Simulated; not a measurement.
# B₂Cl₂F₂H₂: Born-Oppenheimer dynamics

What does B₂Cl₂F₂H₂ do in its first 10 fs with a Langevin thermostat, with the temperature set to 1500 K?

Computed with an electronic-structure code, Gaussian basis. Level: PBE/6-31G* with D4 dispersion.

## Step 1: The geometry

The geometry comes from an earlier relaxation with PBE0-D4 in a triple-zeta def2 set; it is a stationary point, not always the lowest conformer.

SMILES `Cl[B@H-]1[F+][B@H-](Cl)[F+]1`, 8 atoms, charge 0, spin multiplicity 1.

Atoms are counted from 1 here; the program's logs count them from 0.

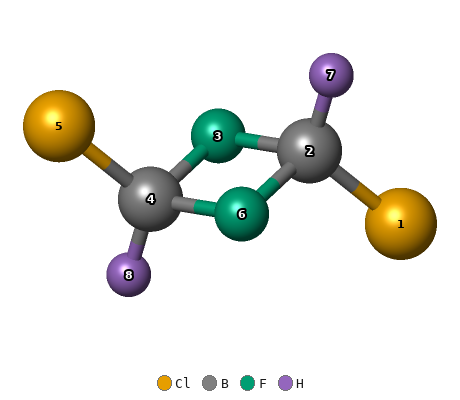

The geometry (chlorine amber, boron grey, fluorine teal, hydrogen purple); atoms are numbered from 1 in the order of the file.

## Step 2: The run

Input file in.yaml:

```yaml
crystal:
  periodic: [false, false, false]
  atoms:
    - {symbol: Cl, position_ang: [0.679831, -1.889094, 1.508692]}
    - {symbol: B, position_ang: [0.854580, -0.399237, 0.596814]}
    - {symbol: F, position_ang: [0.329465, -0.553773, -0.842027]}
    - {symbol: B, position_ang: [-0.854533, 0.399278, -0.596799]}
    - {symbol: Cl, position_ang: [-0.680479, 1.889037, -1.508931]}
    - {symbol: F, position_ang: [-0.329158, 0.554148, 0.841929]}
    - {symbol: H, position_ang: [1.879214, 0.194293, 0.607101]}
    - {symbol: H, position_ang: [-1.878929, -0.194661, -0.606779]}
basis:
  gaussian: {orbitals: "6-31G*"}
magnetization: {spin_polarized: true, initial_magnetization: 0}
hamiltonian: {xc: {name: PBE}, dispersion: d4}
md: {timestep: 0.5 fs, n_steps: 20, ensemble: nvt_langevin, temperature: 1500, initial_velocities: maxwell_boltzmann, friction: 0.01, seed: 926}
```

The run is started by

```console
> dft run in.yaml --threads 4 --pin off --events-out ev --progress --plain --max-ram 10444MiB
```

The program printed (excerpt; [...] marks lines left out):

```text
Functional definition: PBE
  name "PBE"
  cite "Perdew, Burke & Ernzerhof, Phys. Rev. Lett. 77, 3865 (1996) doi:10.1103/PhysRevLett.77.3865"
  parent pbe
[...]
1080 factors; their error is unknown
[...]
mean field -31849.75774263 eV, -1170.4570085006 hartree, gradient 4.3e-5 eV, S^2 0.000000; 0 other end points of the search recorded, 0 dependent functions left out
[...]
reference -31849.75776963 eV, -1170.4570094927 hartree; 32, 32 occupied and 70, 70 virtual orbitals, 1080 factors
md step     0: t =     0.00 fs  T =  1312.5 K  F+E_penalty+E_count = -31849.95430068 eV  E_kin = 1.357230 eV  (27 SCF iters)
[...]
md step     5: t =     2.50 fs  T =   998.4 K  F+E_penalty+E_count = -31849.66564719 eV  E_kin = 1.032430 eV  (31 SCF iters, 3 dispersion substeps)
[...]
md step    10: t =     5.00 fs  T =   958.3 K  F+E_penalty+E_count = -31849.54946942 eV  E_kin = 0.990968 eV  (30 SCF iters, 3 dispersion substeps)
[...]
md step    15: t =     7.50 fs  T =   670.0 K  F+E_penalty+E_count = -31849.31561700 eV  E_kin = 0.692811 eV  (32 SCF iters, 3 dispersion substeps)
[...]
md step    19: t =     9.50 fs  T =   613.2 K  F+E_penalty+E_count = -31849.31547368 eV  E_kin = 0.634102 eV  (32 SCF iters, 3 dispersion substeps)
[...]
md step    20: t =    10.00 fs  T =   677.8 K  F+E_penalty+E_count = -31849.37599069 eV  E_kin = 0.700871 eV  (29 SCF iters, 3 dispersion substeps)
Total energy: -31849.37601783 eV, -1170.4429803728 hartree
Atom 0 at     0.690167    -1.898564     1.535930 Å, force     0.134897     0.416656    -0.212278 eV/Å
Atom 1 at     0.812721    -0.348285     0.678716 Å, force    -1.045377    -0.158185    -0.942959 eV/Å
Atom 2 at     0.418312    -0.424104    -0.913641 Å, force    -0.876024    -0.937124     0.126363 eV/Å
Atom 3 at    -0.948747     0.332220    -0.705689 Å, force     1.007013    -1.685668     0.378309 eV/Å
Atom 4 at    -0.672714     1.845795    -1.517589 Å, force    -0.858203     0.597325    -0.368424 eV/Å
Atom 5 at    -0.381661     0.548292     0.858667 Å, force    -1.035481    -0.268288     0.218149 eV/Å
Atom 6 at     1.685819     0.355796     0.475324 Å, force     1.934014     0.467703     0.829306 eV/Å
Atom 7 at    -1.858973    -0.553539    -0.708011 Å, force     0.739160     1.567582    -0.028465 eV/Å
Dipole moment:    -0.109838     0.043739    -0.024730 e Å
```

It took 34 s on 4 threads of Arm Neoverse V2, shared host.

## Step 3: Frames and traces

Step by step, with energies from the first frame:

```tsv
time (fs)	T (K)	potential (meV)	B4–H8 (Å)
0.0	1312	0.0	1.184
0.5	1303	21.2	1.158
1.0	1255	76.8	1.135
1.5	1069	153.8	1.119
2.0	1075	229.8	1.111
2.5	998	288.7	1.113
3.0	931	327.6	1.122
3.5	969	349.2	1.138
4.0	1010	363.4	1.159
4.5	985	381.5	1.180
5.0	958	404.8	1.203
5.5	926	435.8	1.226
6.0	867	476.3	1.248
6.5	845	528.0	1.268
7.0	727	586.8	1.284
7.5	670	638.7	1.294
8.0	617	677.6	1.299
8.5	544	695.3	1.300
9.0	584	681.6	1.295
9.5	613	638.8	1.285
10.0	678	578.3	1.270
```

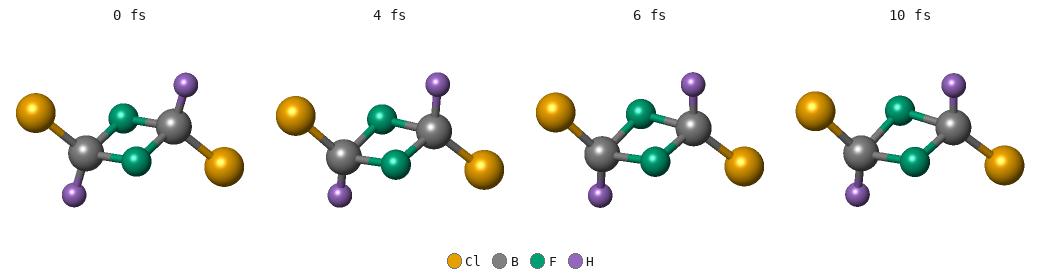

Four frames; sticks are those of the first frame.

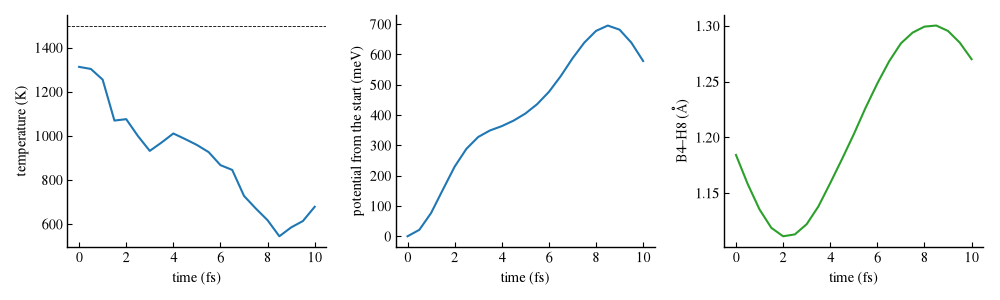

Temperature (the set value dashed), potential energy and the bond that swings most.

Positions (Å) and forces (eV/Å) at 10.0 fs:

```xyz
8

Cl    0.690   -1.899    1.536    0.135    0.417   -0.212
B     0.813   -0.348    0.679   -1.045   -0.158   -0.943
F     0.418   -0.424   -0.914   -0.876   -0.937    0.126
B    -0.949    0.332   -0.706    1.007   -1.686    0.378
Cl   -0.673    1.846   -1.518   -0.858    0.597   -0.368
F    -0.382    0.548    0.859   -1.035   -0.268    0.218
H     1.686    0.356    0.475    1.934    0.468    0.829
H    -1.859   -0.554   -0.708    0.739    1.568   -0.028
```

## Step 4: Summary of results

```
                         quantity                          value
                           length             20 steps of 0.5 fs
temperature, first and last frame                    1312, 678 K
         temperature, second half  mean 730 K, from 544 to 958 K
           swing of the potential                        695 meV
                   range of B4–H8               1.111 to 1.300 Å
```

In words: From 1312 K at the start the temperature swings between 544 and 1312 K: with 8 atoms it has no steady value yet; starting near a minimum, about half of the kinetic energy flows into the potential. The first value differs from the one set because the log counts other degrees of freedom than the draw of velocities did. B4–H8 swings most, by 0.19 Å; no bond breaks. A run of 10 fs gives no averages.
